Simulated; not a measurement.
# Heat capacity of CdO from its phonons

Monteponite (CdO), cubic, space group Fm3̄m (No. 225); a = 4.726 Å. The phonons behind the curve were computed with PBE+D3(BJ) by density-functional perturbation theory on 4 × 4 × 4 wavevectors (a plane-wave cutoff of 420 eV and 16 × 16 × 16 k-points), at the computed lattice constants.

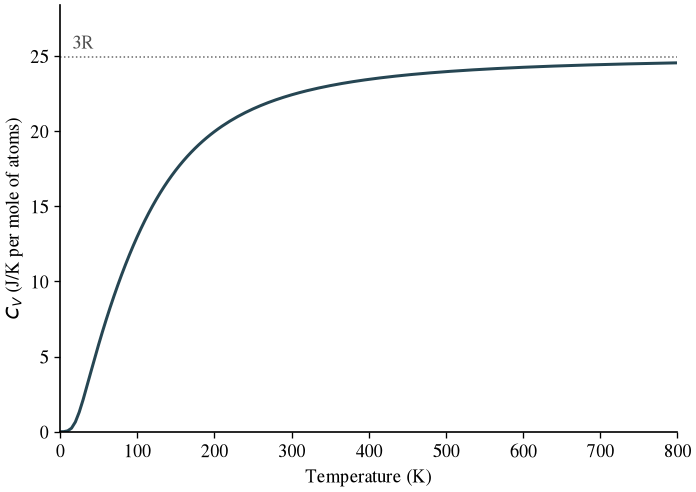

At 300 K the heat capacity is 22.4 J/K per mole of atoms, 90 % of the classical 3R = 24.9. It passes half of the classical value at 96 K. The highest phonon frequency is 454 cm⁻¹, which corresponds to 653 K: far below that temperature the stiffest modes are hardly excited. All of this is harmonic, at constant volume.

Run time: 15 min on 4 threads of Arm Neoverse N1, shared host (DFPT phonons, PBE+D3(BJ), CdO, 2 atoms, k-mesh 16×16×16, cutoff 420 eV, q-mesh 4×4×4).
